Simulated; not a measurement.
# Band structure of Gd₂CCl₂

A single layer of Gd₂CCl₂ with a hexagonal cell, 6.2 Å from its lowest to its highest nuclei; a = 3.695 Å in the plane. The plot shows bands computed with PBEsol+U and spin–orbit coupling (a plane-wave cutoff of 420 eV and 12 × 12 × 1 k-points). Zero is the top of the valence band.

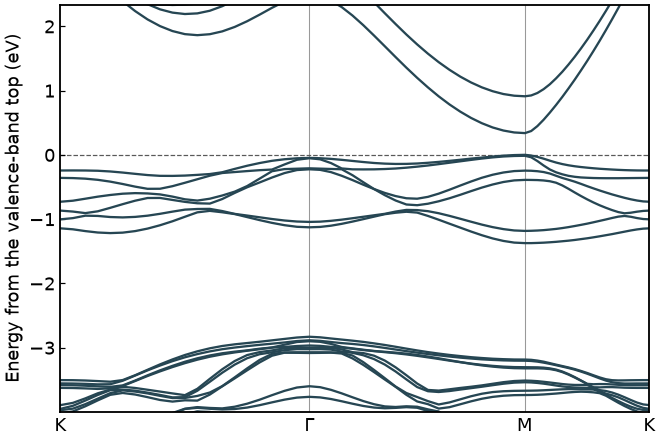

## Questions

1. Where on the path does the valence band peak?
2. Where does the lowest empty state lie?
3. Is the gap on this path direct, and how large is it?

## Answers

1. At M.
2. At M.
3. Direct, 0.34 eV.

The run (SCF and bands, PBEsol+U, spin-orbit, Gd2CCl2, 5 atoms, k-mesh 12×12×1, cutoff 420 eV) took 1.9 min on 4 threads of Intel Xeon Platinum 8488C (Sapphire Rapids), shared host.
